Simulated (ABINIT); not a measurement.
# Ag3SI (Pm-3m): a self-consistent loop beyond G0W0, cycle by cycle, part 3 of 3

Wanted: G0W0 and self-consistent gaps of Ag3SI (Pm-3m), with the cost of the cycles.

ABINIT 10.8.3; PBEsol and many-body steps on it, plane waves. Known limits of the many-body steps: not at the basis limit; d shell near the gap, gap tends to lie low; no spin-orbit coupling; coarse k mesh.

So far. Step 10 (evGW, cycle 1): Against G0W0 in ABINIT (2×2×2 mesh, 112 bands, screening to 106.1 eV, Godby-Needs plasmon pole), the gap moves by +0.241 eV. Step 13 (evGW, cycle 2): Against the cycle before, the gap moves by +0.016 eV.

## Step 15: Screening, 2×2×2 mesh, 112 bands, screening to 106.1 eV

This step: RPA screening on PBEsol from quasiparticle energies, plane waves, norm-conserving pseudopotentials.

run.abi

```
acell 3*1.0 Angstrom
rprim 
  4.890000000000 0.000000000000 0.000000000000
  0.000000000000 4.890000000000 0.000000000000
  0.000000000000 0.000000000000 4.890000000000
ntypat 3
znucl 47 16 53
natom 5
typat 1 1 1 2 3
xred 
  0.500000000000 0.500000000000 0.000000000000
  0.000000000000 0.500000000000 0.500000000000
  0.500000000000 0.000000000000 0.500000000000
  0.500000000000 0.500000000000 0.500000000000
  0.000000000000 0.000000000000 0.000000000000
pp_dirpath "pseudos"
pseudos "Ag.upf, S.upf, I.upf"
ecut 37
ngkpt 2 2 2
nshiftk 1
shiftk 0 0 0
kptopt 1
chksymbreak 0
istwfk *1
occopt 1
irdwfk 1
optdriver 3
nband 112
ecuteps 3.9
inclvkb 2
awtr 1
symchi 1
irdqps 1
gwcalctyp 10
nqptdm 3
qptdm 
  0.5000000000 0.0000000000 0.0000000000
  0.5000000000 0.5000000000 0.0000000000
  0.5000000000 0.5000000000 0.5000000000
indata_prefix "in"
outdata_prefix "out"
tmpdata_prefix "tmp"
```

mrgscr.stdin

```
2
merged
q0_SCR
out_SCR
1
```

Run with:

```console
OMP_NUM_THREADS=1 mpirun -n 4 abinit run.abi > log; mrgscr < mrgscr.stdin
```

Numbers of over 12 decimals in the logs are rounded to 6 here.

What it wrote:

```text
.Version 10.8.3 of ABINIT. v10.8.2 released Aug 2026.

 Symmetries : space group Pm -3 m (#221); Bravais cP (primitive cubic)
[... echo of the input left out ...]
== DATASET  1 ==================================================================
-   mpi_nproc: 4, omp_nthreads: 1 (-1 if OMP is not activated)

--- !DatasetInfo
iteration_state: {dtset: 1, }
dimensions: {natom: 5, nkpt: 4, mband: 112, nsppol: 1, nspinor: 1, nspden: 1, mpw: 8480, }
cutoff_energies: {ecut:  37.0, pawecutdg:  -1.0, }
[...]
q-point number  1        q = ( 0.500000, 0.000000, 0.000000) [r.l.u.]
--------------------------------------------------------------------------------
[... chi0 elements left out ...]
  Average fulfillment of the sum rule on Im[epsilon] for q-point    2 :     48.52  [%]

--------------------------------------------------------------------------------
  q-point number  2        q = ( 0.500000, 0.500000, 0.000000) [r.l.u.]
--------------------------------------------------------------------------------
[... chi0 elements left out ...]
  Average fulfillment of the sum rule on Im[epsilon] for q-point    3 :     45.86  [%]

 [... 1 further q-points ...]
```

Run time: 9.7 s. Hardware: 4 MPI ranks of Arm Neoverse V2, shared host; peak memory 1.1 GiB.

Numbers from this step:

| Item | Value |
| --- | --- |
| plasma frequency | 28.73 eV |
| plane waves in the screening matrix | 257 |

This screening reads the quasiparticle levels of the cycle before.

## Step 16: evGW, cycle 3

This step: evGW on PBEsol, plane waves, norm-conserving pseudopotentials.

Edit run.abi of step 15 so:

```diff
@@ -26,12 +26,10 @@
 irdwfk 1
-optdriver 3
+optdriver 4
 nband 112
-ecuteps 3.9
-inclvkb 2
-awtr 1
-symchi 1
-irdqps 1
 gwcalctyp 10
-nqptdm 3
-qptdm 
+ecutsigx 37
+symsigma 1
+nkptgw 4
+kptgw 
+  0.0000000000 0.0000000000 0.0000000000
   0.5000000000 0.0000000000 0.0000000000
@@ -39,2 +37,11 @@
   0.5000000000 0.5000000000 0.5000000000
+bdgw 
+  15 47
+  15 47
+  15 47
+  15 47
+ecuteps 3.9
+irdscr 1
+ppmodel 1
+irdqps 1
 indata_prefix "in"
```

Run with:

```console
OMP_NUM_THREADS=1 mpirun -n 4 abinit run.abi > log
```

What it wrote:

```text
.Version 10.8.3 of ABINIT. v10.8.2 released Aug 2026.

 Symmetries : space group Pm -3 m (#221); Bravais cP (primitive cubic)
[... echo of the input left out ...]
== DATASET  1 ==================================================================
-   mpi_nproc: 4, omp_nthreads: 1 (-1 if OMP is not activated)

--- !DatasetInfo
iteration_state: {dtset: 1, }
dimensions: {natom: 5, nkpt: 4, mband: 112, nsppol: 1, nspinor: 1, nspden: 1, mpw: 8480, }
cutoff_energies: {ecut:  37.0, pawecutdg:  -1.0, }
[...]
.  kptgw no:  2; Maximum DeltaE = (   0.006   0.000) for band index: 32
.  kptgw no:  3; Maximum DeltaE = (  -0.003   0.002) for band index: 15
.  kptgw no:  4; Maximum DeltaE = (  -0.003  -0.000) for band index: 29

== END DATASET(S) ==============================================================
================================================================================

 -outvars: echo values of variables after computation  --------
           etotal      0.0000000000E+00
            nband         112
             nkpt           4
          spgroup         221
 [... the other variables as echoed above ...]

 Calculation completed.
```

The job ended after 69 s (4 MPI ranks; peak memory 2.5 GiB).

Numbers from this step:

```yaml
quasiparticle_gap_on_the_mesh: 1.641 eV
gap_of_the_density_functional_on_the_mesh: 0.6743 eV
k_of_the_valence_top: 0.5, 0.5, 0
k_of_the_conduction_bottom: 0, 0, 0
least_direct_quasiparticle_gap_on_the_computed_points: 1.887 eV
```

Against the cycle before, the gap moves by +0.008 eV.

## Step 17: The runs together

Times are wall times on 4 MPI ranks of Arm Neoverse V2, shared host, good to a factor of about two. A run's time includes the screening step that it read.

| run | mesh | bands | screening cutoff (eV) | DFT gap (eV) | gap on the mesh (eV) | direct (eV) | ε∞ used | time |
| --- | --- | --- | --- | --- | --- | --- | --- | --- |
| G0W0 | 2×2×2 | 112 | 106.1 | 0.674 | 1.376 | 1.598 | 22.49 | 37 s |
| evGW0, cycle 1 | 2×2×2 | 112 | 106.1 | 0.674 | 1.550 | 1.759 | 22.49 | 99 s |
| evGW0, cycle 2 | 2×2×2 | 112 | 106.1 | 0.674 | 1.468 | 1.694 | 22.49 | 97 s |
| evGW0, cycle 3 | 2×2×2 | 112 | 106.1 | 0.674 | 1.475 | 1.697 | 22.49 | 97 s |
| evGW, cycle 1 | 2×2×2 | 112 | 106.1 | 0.674 | 1.617 | 1.856 | 15.41 | 96 s |
| evGW, cycle 2 | 2×2×2 | 112 | 106.1 | 0.674 | 1.633 | 1.877 | 14.67 | 100 s |
| evGW, cycle 3 | 2×2×2 | 112 | 106.1 | 0.674 | 1.641 | 1.887 | 14.57 | 98 s |

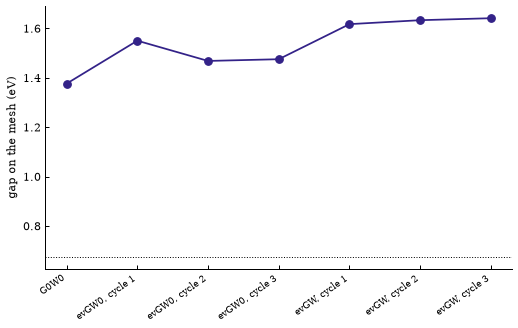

The gap through the cycles; the dotted line is the starting gap.

## Step 18: Results

| Item | Value |
| --- | --- |
| G0W0 | 1.376 eV |
| evGW0, cycle 1 | 1.550 eV |
| evGW0, cycle 2 | 1.468 eV |
| evGW0, cycle 3 | 1.475 eV |
| evGW, cycle 1 | 1.617 eV |
| evGW, cycle 2 | 1.633 eV |
| evGW, cycle 3 | 1.641 eV |
| known limits | not at the basis limit; d shell near the gap, gap tends to lie low; no spin-orbit coupling; coarse k mesh |

**Reading.** Only the bands that the input lists are updated; the others, empty or deep, keep the functional's energies or take a rigid shift. The evGW loop starts from the last levels of evGW0, so its cycles and time come on top of those. evGW0 ends at 1.47 eV, +0.10 eV from G0W0, after 3 cycles that took 3.4 min beside the first screening; the last moved the gap by 0.007 eV. evGW ends at 1.64 eV, +0.26 eV from G0W0, after 3 cycles that took 4.9 min beside the first screening; the last moved the gap by 0.008 eV. The first cycle of evGW0 takes the full correction, without the factor Z, so it overshoots the one-shot value. Bands and cutoff are finite, so the gap is not at the basis limit. The miss can reach some tenths of an eV and take either sign; the mesh is an error of its own. The 2×2×2 mesh is coarse for this cell, which bears on the long-range parts of exchange and screening. In the updated screening the q = 0 part is built from Kohn-Sham bands under a rigid shift, the other q from the quasiparticle levels. A d shell, filled or nearly so, lies near the gap. One-shot GW converges very slowly in bands there, not always from below, and on a semilocal start the gap tends to come out low; starts rich in exact exchange can overshoot instead. The many-body steps are scalar-relativistic: spin-orbit coupling is not in them.

[Paths, hosts, dates, memory and timing lines, banners, echoed tables and standing remarks are left out of the program output.]

[Logs are printed without paths, hosts, clocks, repeated set-up lines and the standing remarks that a program may print on its own settings, such as how far it seeks lower states.]

[Runs of the session that timed out or met a known fault of the program may be left out.]

[Hosts, paths, dates, database ids (printed as entryN), source tags and the programs' standing remarks are cut or masked in the printed files.]

[G0W0 gaps are taken among the corrected bands and points alone; a level outside them can change the order at an edge.]

[Where the unnamed code stands beside ABINIT at settings called matched, ABINIT's density can come from a denser mesh and the files from another edition; pairs whose starting gaps differed by over 0.03 eV were left out, so agreement reads better than it is.]
